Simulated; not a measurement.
# Atomic motion in the optical modes of CuCl

CuCl (space group P6₃mc, No. 186). The arrows show how the atoms move in three of the vibrations at the zone centre; half a period later all arrows turn round. Modes computed with PBEsol by linear response (a plane-wave cutoff of 420 eV and 12 × 12 × 6 k-points), at the computed lattice constants.

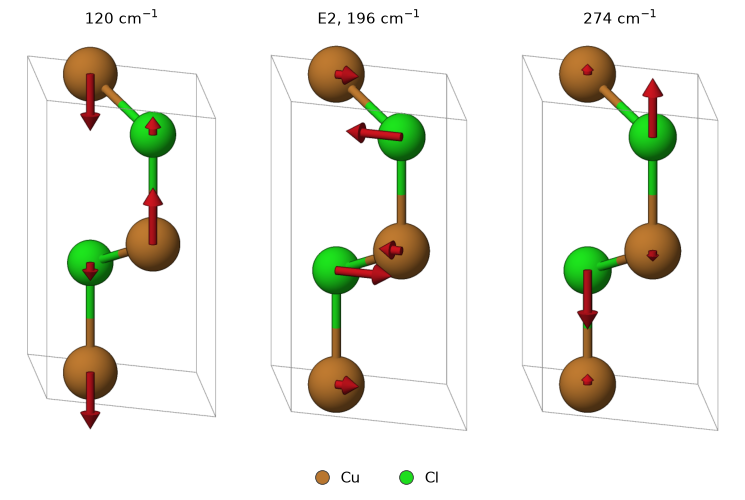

- The mode at 120 cm⁻¹: Cu has 95 % of the kinetic energy. It absorbs no infrared light.
- The E2 mode at 196 cm⁻¹ is twofold, so the motion can also point elsewhere; in it Cl has 77 % of the kinetic energy. It absorbs no infrared light.
- The mode at 274 cm⁻¹: Cl has 95 % of the kinetic energy. It absorbs no infrared light.

CuCl normally takes another structure (F4̄3m).

Cost of the run (DFPT phonons, PBEsol, CuCl, 4 atoms, k-mesh 12×12×6, cutoff 420 eV): 2.7 min of wall time on 2 threads of Intel Xeon 6975P-C (Granite Rapids), shared host.
